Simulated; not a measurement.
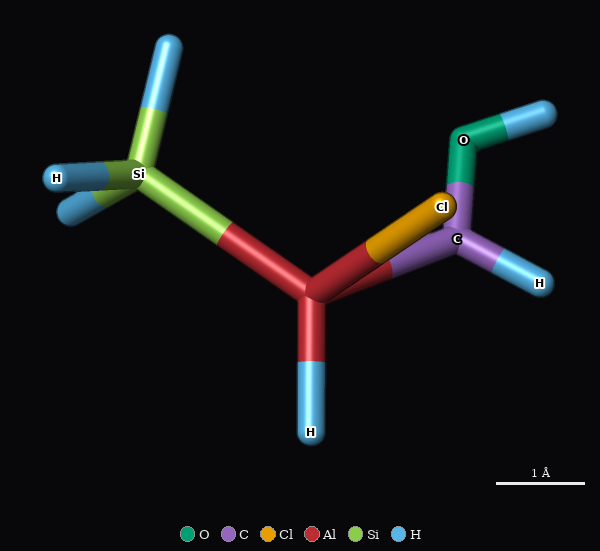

Fig. 1: The starting structure (stick view, seen at a tilt). Sticks mark near contacts.

CH6AlClOSi: molecular dynamics

CH6AlClOSi, computed with RKS revPBE-d3bj/6-31G*.

The geometry comes from this level: PBE0-D4/def2-TZVP.

## Input
```yaml
crystal:
  periodic: [false, false, false]
  atoms:
    - {symbol: O, position_ang: [-1.781639, 1.210210, 0.070083]}
    - {symbol: C, position_ang: [-1.311888, 0.497779, -0.912397]}
    - {symbol: Cl, position_ang: [0.707389, 1.396552, -1.717735]}
    - {symbol: Al, position_ang: [0.350074, -0.635741, -0.792243]}
    - {symbol: Si, position_ang: [1.311828, -0.801948, 1.452217]}
    - {symbol: H, position_ang: [-2.382871, 1.911036, -0.220692]}
    - {symbol: H, position_ang: [-1.801775, 0.683616, -1.874866]}
    - {symbol: H, position_ang: [0.375784, -1.787514, -1.883975]}
    - {symbol: H, position_ang: [0.738074, -1.943899, 2.225975]}
    - {symbol: H, position_ang: [2.788312, -1.016264, 1.413505]}
    - {symbol: H, position_ang: [1.072110, 0.429171, 2.260727]}
basis:
  gaussian: {orbitals: "6-31G*"}
hamiltonian: {xc: {name: revPBE}, dispersion: d3bj}
md: {timestep: 0.5 fs, n_steps: 30, ensemble: nve, temperature: 700, initial_velocities: maxwell_boltzmann, seed: 207}
```

Hardware: 4 threads of Arm Neoverse V2, 23 GiB of memory available, shared host.

Run as:
```bash
dft run in.yaml --threads 4 --pin off --events-out ev --progress --plain --max-ram 10444MiB
```

## Output
```
Functional definition: revPBE
  name "revPBE"
  cite "Zhang & Yang, Phys. Rev. Lett. 80, 890 (1998) doi:10.1103/PhysRevLett.80.890"
  cite "Perdew, Burke & Ernzerhof, Phys. Rev. Lett. 77, 3865 (1996) doi:10.1103/PhysRevLett.77.3865"
  parameter kappa = 1.245
  parameter beta = 0.06672455060314922
  exchange = pbe_x(kappa = kappa, mu = beta*pi^2/3)
  correlation = pbe_c(beta = beta)
1207 factors; their error is unknown
mean field evaluation 1: about -30167.5345 eV, gradient 3.8e1 eV
mean field evaluation 2: about -30163.1039 eV, gradient 6.2e1 eV
mean field evaluation 4: about -30170.9411 eV, gradient 3.1e0 eV
mean field evaluation 8: about -30170.9675 eV, gradient 1.7e-1 eV
mean field evaluation 16: about -30170.8964 eV, gradient 7.5e-5 eV
mean field -30170.89637354 eV, -1108.7599911594 hartree, gradient 2.2e-5 eV, S^2 0.000000; 0 other end points of the search recorded, 0 dependent functions left out
the calculation of the forces begins
reference -30170.89643141 eV, -1108.7599932863 hartree; 32, 32 occupied and 67, 67 virtual orbitals, 1207 factors
md step     0: t =     0.00 fs  T =   700.0 K  F+E_penalty+E_count = -30171.50473158 eV  E_kin = 0.814338 eV  conserved = -30170.69039359 eV  (27 SCF iters)
these checks for a lower state are left out or cut short: starts, cluster_reference, orbital_swaps, neighbouring_geometries, increment
1207 factors; their error is unknown
mean field -30170.87586467 eV, -1108.7592374723 hartree, gradient 7.7e-6 eV, S^2 0.000000; 0 other end points of the search recorded, 0 dependent functions left out
the calculation of the forces begins
reference -30170.87592257 eV, -1108.7592396002 hartree; 32, 32 occupied and 67, 67 virtual orbitals, 1207 factors
md step     1: t =     0.50 fs  T =   683.8 K  F+E_penalty+E_count = -30171.48574918 eV  E_kin = 0.795441 eV  conserved = -30170.69030831 eV  (30 SCF iters)
[... from here on the SCF iterations and repeated set-up lines of each step are left out, up to the last step ...]
md step     2: t =     1.00 fs  T =   655.2 K  F+E_penalty+E_count = -30171.45234809 eV  E_kin = 0.762262 eV  conserved = -30170.69008654 eV  (31 SCF iters)
md step     3: t =     1.50 fs  T =   617.8 K  F+E_penalty+E_count = -30171.40837761 eV  E_kin = 0.718655 eV  conserved = -30170.68972230 eV  (32 SCF iters)
md step     4: t =     2.00 fs  T =   576.4 K  F+E_penalty+E_count = -30171.35982047 eV  E_kin = 0.670564 eV  conserved = -30170.68925626 eV  (31 SCF iters)
md step     5: t =     2.50 fs  T =   537.5 K  F+E_penalty+E_count = -30171.31410656 eV  E_kin = 0.625316 eV  conserved = -30170.68879025 eV  (32 SCF iters)
md step     6: t =     3.00 fs  T =   507.2 K  F+E_penalty+E_count = -30171.27854209 eV  E_kin = 0.590083 eV  conserved = -30170.68845891 eV  (32 SCF iters)
md step     7: t =     3.50 fs  T =   489.9 K  F+E_penalty+E_count = -30171.25829984 eV  E_kin = 0.569937 eV  conserved = -30170.68836271 eV  (31 SCF iters)
md step     8: t =     4.00 fs  T =   486.9 K  F+E_penalty+E_count = -30171.25490697 eV  E_kin = 0.566391 eV  conserved = -30170.68851628 eV  (32 SCF iters)
md step     9: t =     4.50 fs  T =   496.1 K  F+E_penalty+E_count = -30171.26598723 eV  E_kin = 0.577137 eV  conserved = -30170.68884984 eV  (32 SCF iters)
md step    10: t =     5.00 fs  T =   513.2 K  F+E_penalty+E_count = -30171.28629141 eV  E_kin = 0.597043 eV  conserved = -30170.68924873 eV  (32 SCF iters)
md step    11: t =     5.50 fs  T =   532.8 K  F+E_penalty+E_count = -30171.30940103 eV  E_kin = 0.619790 eV  conserved = -30170.68961122 eV  (32 SCF iters)
md step    12: t =     6.00 fs  T =   549.6 K  F+E_penalty+E_count = -30171.32929956 eV  E_kin = 0.639421 eV  conserved = -30170.68987843 eV  (32 SCF iters)
md step    13: t =     6.50 fs  T =   559.9 K  F+E_penalty+E_count = -30171.34135515 eV  E_kin = 0.651324 eV  conserved = -30170.69003134 eV  (32 SCF iters)
md step    14: t =     7.00 fs  T =   561.0 K  F+E_penalty+E_count = -30171.34271662 eV  E_kin = 0.652645 eV  conserved = -30170.69007191 eV  (32 SCF iters)
md step    15: t =     7.50 fs  T =   552.2 K  F+E_penalty+E_count = -30171.33236955 eV  E_kin = 0.642363 eV  conserved = -30170.69000606 eV  (32 SCF iters)
md step    16: t =     8.00 fs  T =   534.0 K  F+E_penalty+E_count = -30171.31107478 eV  E_kin = 0.621230 eV  conserved = -30170.68984430 eV  (32 SCF iters)
md step    17: t =     8.50 fs  T =   508.5 K  F+E_penalty+E_count = -30171.28121417 eV  E_kin = 0.591607 eV  conserved = -30170.68960694 eV  (29 SCF iters)
md step    18: t =     9.00 fs  T =   478.9 K  F+E_penalty+E_count = -30171.24644068 eV  E_kin = 0.557106 eV  conserved = -30170.68933423 eV  (31 SCF iters)
md step    19: t =     9.50 fs  T =   448.7 K  F+E_penalty+E_count = -30171.21102894 eV  E_kin = 0.521951 eV  conserved = -30170.68907801 eV  (32 SCF iters)
md step    20: t =    10.00 fs  T =   421.3 K  F+E_penalty+E_count = -30171.17904177 eV  E_kin = 0.490159 eV  conserved = -30170.68888244 eV  (32 SCF iters)
md step    21: t =    10.50 fs  T =   399.6 K  F+E_penalty+E_count = -30171.15362336 eV  E_kin = 0.464860 eV  conserved = -30170.68876386 eV  (32 SCF iters)
md step    22: t =    11.00 fs  T =   385.1 K  F+E_penalty+E_count = -30171.13671676 eV  E_kin = 0.448007 eV  conserved = -30170.68871013 eV  (32 SCF iters)
md step    23: t =    11.50 fs  T =   378.7 K  F+E_penalty+E_count = -30171.12921781 eV  E_kin = 0.440518 eV  conserved = -30170.68870000 eV  (32 SCF iters)
md step    24: t =    12.00 fs  T =   380.4 K  F+E_penalty+E_count = -30171.13128763 eV  E_kin = 0.442564 eV  conserved = -30170.68872355 eV  (32 SCF iters)
md step    25: t =    12.50 fs  T =   390.0 K  F+E_penalty+E_count = -30171.14251361 eV  E_kin = 0.453724 eV  conserved = -30170.68878941 eV  (32 SCF iters)
md step    26: t =    13.00 fs  T =   406.5 K  F+E_penalty+E_count = -30171.16181217 eV  E_kin = 0.472898 eV  conserved = -30170.68891406 eV  (32 SCF iters)
md step    27: t =    13.50 fs  T =   428.2 K  F+E_penalty+E_count = -30171.18720714 eV  E_kin = 0.498100 eV  conserved = -30170.68910756 eV  (32 SCF iters)
md step    28: t =    14.00 fs  T =   452.4 K  F+E_penalty+E_count = -30171.21569663 eV  E_kin = 0.526332 eV  conserved = -30170.68936443 eV  (32 SCF iters)
md step    29: t =    14.50 fs  T =   476.0 K  F+E_penalty+E_count = -30171.24335856 eV  E_kin = 0.553700 eV  conserved = -30170.68965857 eV  (32 SCF iters)
these checks for a lower state are left out or cut short: starts, cluster_reference, orbital_swaps, neighbouring_geometries, increment
1207 factors; their error is unknown
mean field -30170.63761249 eV, -1108.7504818665 hartree, gradient 8.7e-6 eV, S^2 0.000000; 0 other end points of the search recorded, 0 dependent functions left out
the calculation of the forces begins
reference -30170.63767015 eV, -1108.7504839854 hartree; 32, 32 occupied and 67, 67 virtual orbitals, 1207 factors
1207 factors; their error is unknown
mean field evaluation 256: about -30170.7078 eV, gradient 5.4e-1 eV
mean field -30170.63761249 eV, -1108.7504818665 hartree, gradient 9.0e-6 eV, S^2 0.000000; 1 other end points of the search recorded, 0 dependent functions left out
the calculation of the forces begins
reference -30170.63767015 eV, -1108.7504839854 hartree; 32, 32 occupied and 67, 67 virtual orbitals, 1207 factors
md step    30: t =    15.00 fs  T =   495.0 K  F+E_penalty+E_count = -30171.26575589 eV  E_kin = 0.575808 eV  conserved = -30170.68994750 eV  (28 SCF iters)
```

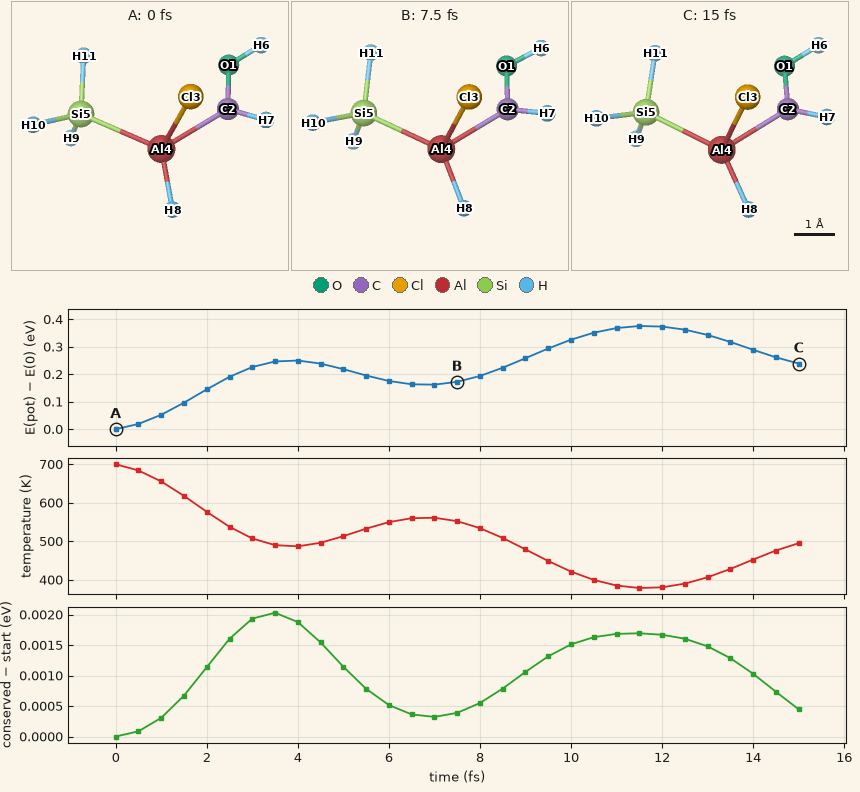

Fig. 2: Frames of the molecular dynamics (ball-and-stick, seen at a tilt) above the curves, on which the letters mark them. The trajectory kept here has 31 frames over 15 fs. The temperature starts at 700 K, ranges from 379 to 700 K and averages 446 K over the second half. The potential energy ends 0.239 eV above its first value. The conserved quantity stays within 0.002 eV. After an unweighted best fit of the last frame on the first, the root-mean-square displacement is 0.19 Å, and H8 has moved furthest (0.34 Å).

```
Total energy: -30171.26581355 eV, -1108.7735678295 hartree
Atom 0 at    -1.770613     1.103651     0.197615 Å, force    -0.656690     0.171358    -1.443876 eV/Å
Atom 1 at    -1.306301     0.496372    -0.921901 Å, force    -0.398836     0.511327     1.135002 eV/Å
Atom 2 at     0.790562     1.379245    -1.697574 Å, force     0.220517     0.274559    -0.211043 eV/Å
Atom 3 at     0.328715    -0.665457    -0.786399 Å, force    -0.734560    -0.435083    -1.728003 eV/Å
Atom 4 at     1.248911    -0.703198     1.359034 Å, force    -0.011963     0.137267     0.901336 eV/Å
Atom 5 at    -2.496115     1.778225    -0.002286 Å, force     0.738974    -0.443957     0.113135 eV/Å
Atom 6 at    -1.777558     0.779611    -1.898768 Å, force    -0.106359     0.015969     0.579175 eV/Å
Atom 7 at    -0.062464    -1.760609    -1.970354 Å, force     0.501415     0.148521     0.417717 eV/Å
Atom 8 at     0.689743    -1.891718     2.076310 Å, force    -0.115033    -0.064387     0.310277 eV/Å
Atom 9 at     2.714895    -0.851436     1.449203 Å, force     0.527633    -0.003844    -0.021799 eV/Å
Atom 10 at     0.879198     0.582808     2.086423 Å, force     0.034902    -0.311729    -0.051921 eV/Å
Dipole moment:    -0.861802     0.340036     0.026639 e Å
```

## Trajectory as extended XYZ (Å, eV, eV/Å), 9 of the 31 frames kept, from step=0 to step=30
```
11
Properties=species:S:1:pos:R:3:forces:R:3 step=0 time_fs=0.0 energy=-30171.50473 temperature=700.0
O    -1.7816    1.2102    0.0701    0.0801   0.0071   1.2738
C    -1.3119    0.4978   -0.9124    0.1739  -0.6707  -0.5498
Cl    0.7074    1.3966   -1.7177    0.3736   0.4467  -0.2924
Al    0.3501   -0.6357   -0.7922    0.0670  -0.3036   0.2865
Si    1.3118   -0.8019    1.4522   -0.0884   0.0235  -0.2346
H    -2.3829    1.9110   -0.2207   -0.5479   0.6358  -0.2759
H    -1.8018    0.6836   -1.8749   -0.2075   0.0460  -0.3576
H     0.3758   -1.7875   -1.8840    0.0099  -0.1565  -0.1789
H     0.7381   -1.9439    2.2260   -0.0914  -0.1980   0.1526
H     2.7883   -1.0163    1.4135    0.2619  -0.0360   0.0215
H     1.0721    0.4292    2.2607   -0.0313   0.2057   0.1548
11
Properties=species:S:1:pos:R:3:forces:R:3 step=4 time_fs=2.0 energy=-30171.35982 temperature=576.4
O    -1.7751    1.1920    0.0799   -0.4729   0.6025   1.5622
C    -1.3091    0.4982   -0.9078    0.0463  -0.5967  -1.0451
Cl    0.7169    1.3927   -1.7141    0.4336   0.4646  -0.2898
Al    0.3484   -0.6390   -0.7893   -0.0022   0.0997   0.3608
Si    1.3000   -0.7850    1.4401    1.0843  -1.6855  -1.0603
H    -2.4123    1.8750   -0.2138   -0.1813   0.3284  -0.0062
H    -1.8128    0.7515   -1.8565    0.0260  -0.2678  -0.2892
H     0.2891   -1.7416   -1.8738    0.0655  -0.6061  -0.5523
H     0.7379   -1.9561    2.1869   -0.0896  -0.0886   0.1737
H     2.8297   -1.0116    1.4203   -0.5696   0.1131   0.0028
H     1.0610    0.3923    2.1764   -0.3400   1.6364   1.1433
11
Properties=species:S:1:pos:R:3:forces:R:3 step=8 time_fs=4.0 energy=-30171.25491 temperature=486.9
O    -1.7698    1.1753    0.0934   -1.2160   1.2321   1.3344
C    -1.3062    0.4967   -0.9064   -0.2673  -0.2340  -1.3583
Cl    0.7270    1.3894   -1.7108    0.4718   0.4581  -0.2799
Al    0.3467   -0.6422   -0.7858   -0.0626   0.1707   0.0993
Si    1.2895   -0.7701    1.4266    1.5506  -2.1458  -0.9462
H    -2.4477    1.8508   -0.2067    0.5166  -0.2734   0.3877
H    -1.8227    0.8090   -1.8486    0.3158  -0.5963  -0.0279
H     0.2049   -1.7178   -1.8836    0.1084  -0.7000  -0.5857
H     0.7345   -1.9713    2.1543   -0.0441   0.1208   0.1395
H     2.8507   -1.0028    1.4272   -0.9732   0.2036  -0.0222
H     1.0376    0.4139    2.1330   -0.3999   1.7642   1.2592
11
Properties=species:S:1:pos:R:3:forces:R:3 step=11 time_fs=5.5 energy=-30171.30940 temperature=532.8
O    -1.7675    1.1646    0.1056   -1.2788   1.1341   1.0697
C    -1.3046    0.4950   -0.9082   -0.4150   0.0675  -1.1762
Cl    0.7348    1.3873   -1.7085    0.4765   0.4414  -0.2688
Al    0.3454   -0.6445   -0.7831   -0.1680  -0.0142  -0.3462
Si    1.2830   -0.7609    1.4157    1.3572  -1.3104  -0.1809
H    -2.4632    1.8275   -0.1928    0.6371  -0.3109   0.4667
H    -1.8230    0.8381   -1.8441    0.3868  -0.7169   0.0399
H     0.1444   -1.7171   -1.9055    0.1801  -0.5074  -0.3426
H     0.7307   -1.9802    2.1335   -0.0135   0.2679   0.1149
H     2.8430   -0.9913    1.4319   -0.9639   0.2236  -0.0367
H     1.0103    0.4733    2.1315   -0.1985   0.7254   0.6600
11
Properties=species:S:1:pos:R:3:forces:R:3 step=15 time_fs=7.5 energy=-30171.33237 temperature=552.2
O    -1.7671    1.1524    0.1242   -0.5786   0.2644   0.7317
C    -1.3035    0.4931   -0.9136   -0.3663   0.3201  -0.3653
Cl    0.7457    1.3848   -1.7057    0.4511   0.4113  -0.2529
Al    0.3434   -0.6476   -0.7800   -0.3912  -0.3599  -1.0374
Si    1.2760   -0.7500    1.4010    0.6808  -0.0033   0.8037
H    -2.4647    1.7882   -0.1596    0.0955   0.2548   0.2260
H    -1.8111    0.8532   -1.8376    0.2065  -0.6195  -0.1410
H     0.0703   -1.7319   -1.9446    0.3266  -0.1209   0.1185
H     0.7252   -1.9828    2.1095   -0.0055   0.3710   0.1139
H     2.8020   -0.9687    1.4369   -0.5280   0.1849  -0.0412
H     0.9683    0.5725    2.1490    0.1090  -0.7030  -0.1562
11
Properties=species:S:1:pos:R:3:forces:R:3 step=19 time_fs=9.5 energy=-30171.21103 temperature=448.7
O    -1.7680    1.1410    0.1445    0.2481  -0.6503   0.2638
C    -1.3035    0.4921   -0.9202   -0.1516   0.3877   0.7140
Cl    0.7571    1.3828   -1.7032    0.4017   0.3775  -0.2398
Al    0.3408   -0.6511   -0.7784   -0.6188  -0.6026  -1.5727
Si    1.2698   -0.7391    1.3874   -0.2470   0.7826   1.2966
H    -2.4631    1.7589   -0.1180   -0.5374   0.8351  -0.0711
H    -1.7919    0.8453   -1.8368   -0.1390  -0.3271  -0.4418
H     0.0086   -1.7517   -1.9795    0.4657   0.1821   0.4790
H     0.7193   -1.9717    2.0901   -0.0393   0.3388   0.1578
H     2.7422   -0.9392    1.4405    0.3398   0.0813  -0.0201
H     0.9300    0.6471    2.1618    0.2780  -1.4052  -0.5656
11
Properties=species:S:1:pos:R:3:forces:R:3 step=22 time_fs=11.0 energy=-30171.13672 temperature=385.1
O    -1.7685    1.1315    0.1601    0.1479  -0.6373  -0.3335
C    -1.3040    0.4921   -0.9238   -0.0778   0.4221   1.2783
Cl    0.7660    1.3815   -1.7015    0.3587   0.3506  -0.2327
Al    0.3383   -0.6543   -0.7786   -0.7364  -0.6736  -1.8049
Si    1.2650   -0.7304    1.3782   -0.8707   1.0589   1.4000
H    -2.4731    1.7558   -0.0877   -0.3008   0.6105  -0.0334
H    -1.7801    0.8304   -1.8464   -0.3023  -0.1417  -0.4562
H    -0.0262   -1.7626   -1.9945    0.5322   0.2999   0.6167
H     0.7140   -1.9548    2.0794   -0.0798   0.2418   0.2123
H     2.7040   -0.9147    1.4425    1.0111  -0.0028   0.0069
H     0.9078    0.6694    2.1582    0.3179  -1.5283  -0.6535
11
Properties=species:S:1:pos:R:3:forces:R:3 step=26 time_fs=13.0 energy=-30171.16181 temperature=406.5
O    -1.7690    1.1177    0.1802   -0.5162  -0.0560  -1.1196
C    -1.3048    0.4934   -0.9250   -0.2162   0.5164   1.3956
Cl    0.7781    1.3802   -1.6994    0.2958   0.3129  -0.2234
Al    0.3341   -0.6594   -0.7812   -0.7909  -0.6315  -1.8903
Si    1.2575   -0.7174    1.3678   -0.9670   0.9780   1.3005
H    -2.4934    1.7692   -0.0475    0.5086  -0.1570   0.1502
H    -1.7741    0.8060   -1.8728   -0.2571  -0.0462  -0.0013
H    -0.0549   -1.7673   -1.9940    0.5558   0.3092   0.6192
H     0.7042   -1.9247    2.0725   -0.1224   0.0716   0.2846
H     2.6871   -0.8824    1.4456    1.2441  -0.0450   0.0189
H     0.8887    0.6491    2.1320    0.2655  -1.2525  -0.5343
11
Properties=species:S:1:pos:R:3:forces:R:3 step=30 time_fs=15.0 energy=-30171.26576 temperature=495.0
O    -1.7706    1.1037    0.1976   -0.6567   0.1714  -1.4439
C    -1.3063    0.4964   -0.9219   -0.3988   0.5113   1.1350
Cl    0.7906    1.3792   -1.6976    0.2205   0.2746  -0.2110
Al    0.3287   -0.6655   -0.7864   -0.7346  -0.4351  -1.7280
Si    1.2489   -0.7032    1.3590   -0.0120   0.1373   0.9013
H    -2.4961    1.7782   -0.0023    0.7390  -0.4440   0.1131
H    -1.7776    0.7796   -1.8988   -0.1064   0.0160   0.5792
H    -0.0625   -1.7606   -1.9704    0.5014   0.1485   0.4177
H     0.6897   -1.8917    2.0763   -0.1150  -0.0644   0.3103
H     2.7149   -0.8514    1.4492    0.5276  -0.0038  -0.0218
H     0.8792    0.5828    2.0864    0.0349  -0.3117  -0.0519
```

## Key numbers

```csv
quantity,value
outcome,finished
mean temperature over the second half,446 K
trajectory,"30 steps, 15 fs"
ensemble,nve
temperature in the input,700 K
time step,0.5 fs
potential energy (last step),−30171.2658 eV
mean-field energy (last step),−30170.6377 eV
dispersion energy (last step),−0.6281 eV
SCF solution under orbital rotations (last step),stable
largest force (length of the vector) (last step),1.927 eV/Å
dipole moment (last step),4.45 D
wall time,39 s (CPU time 2.4 min)
peak memory,0.57 GiB
```

## Notes

So short a trajectory is not equilibrated.
